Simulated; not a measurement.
Run report: CHF2 (charge −1), single-point calculation

- system: CHF2, charge −1
- method: RKS PBE0-D4/def2-TZVPPD

The geometry comes from this level: PBE0-D4/def2-TZVPD.

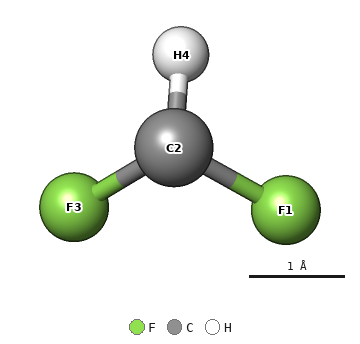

The structure as given in the input (ball-and-stick view, seen on its broad side; atoms are numbered from 1 in the order of the input). Bond lengths as drawn: C–F 1.45 Å and C–H 1.12 Å.

Input file:
```yaml
crystal:
  periodic: [false, false, false]
  atoms:
    - {symbol: F, position_ang: [1.373855, -1.615383, 0.055008]}
    - {symbol: C, position_ang: [0.595675, -0.454969, 0.460394]}
    - {symbol: F, position_ang: [-0.666030, -0.721802, -0.212892]}
    - {symbol: H, position_ang: [1.021056, 0.304517, -0.245247]}
basis:
  gaussian: {orbitals: "def2-TZVPPD.json"}
total_charge: -1
hamiltonian: {xc: pbe0, dispersion: d4}
output: {orbitals: {seedname: orbitals}}
```

Run on 2 threads of AMD EPYC, 23 GiB of memory available, shared host.

Run as:
```bash
dft run in.yaml --threads 2 --pin off --events-out ev --progress --plain --max-ram 4352MiB
```

Log:
```
Functional definition: PBE0
  name "PBE0"
  cite "Adamo & Barone, J. Chem. Phys. 110, 6158 (1999) doi:10.1063/1.478522"
  cite "Perdew, Burke & Ernzerhof, Phys. Rev. Lett. 77, 3865 (1996) doi:10.1103/PhysRevLett.77.3865"
  parent pbe
  parameter a = 0.25
  parameter kappa = 0.804
  parameter beta = 0.06672455060314922
  exchange = (1 - a)*pbe_x(kappa = kappa, mu = beta*pi^2/3) + a*exact_x
  correlation = pbe_c(beta = beta)
627 factors; their error is unknown
mean field evaluation 1: about -6479.4451 eV, gradient 3.8e1 eV
mean field evaluation 2: about -6477.4135 eV, gradient 5.7e1 eV
mean field evaluation 4: about -6481.8618 eV, gradient 1.6e0 eV
mean field evaluation 8: about -6481.8801 eV, gradient 2.6e-2 eV
mean field -6481.88009051 eV, -238.2046997502 hartree, gradient 3.4e-5 eV, S^2 0.000000; 0 other end points of the search recorded, 0 dependent functions left out
reference -6481.88012036 eV, -238.2047008472 hartree; 13, 13 occupied and 121, 121 virtual orbitals, 627 factors
Total energy: -6481.91122209 eV, -238.2058438144 hartree
```

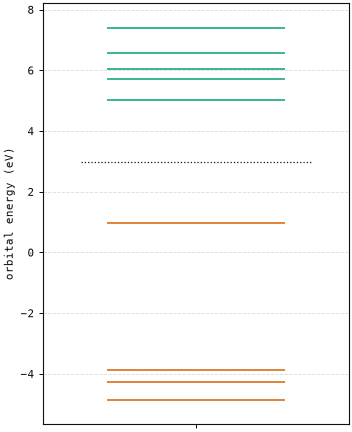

Orbital energies near the frontier; the dotted line parts filled from empty levels, and levels within 0.02 eV of each other stand side by side. Highest filled 0.96 eV, lowest empty 5.00 eV, 4.04 eV apart.

Results in brief:

```json
{"quantity": "outcome", "value": "converged"}
{"quantity": "total energy", "value": "−6481.9112 eV"}
{"quantity": "mean-field energy", "value": "−6481.8801 eV"}
{"quantity": "dispersion energy", "value": "−0.0311 eV"}
{"quantity": "SCF solution under orbital rotations", "value": "stable"}
{"quantity": "HOMO", "value": "0.96 eV"}
{"quantity": "LUMO", "value": "5.00 eV"}
{"quantity": "wall time", "value": "0.85 s (CPU time 1.5 s)"}
{"quantity": "peak memory", "value": "0.18 GiB"}
```

Remarks:

The highest filled orbital lies above zero: either the extra electron isn't bound at this level, or the self-interaction error of the functional lifts the level.
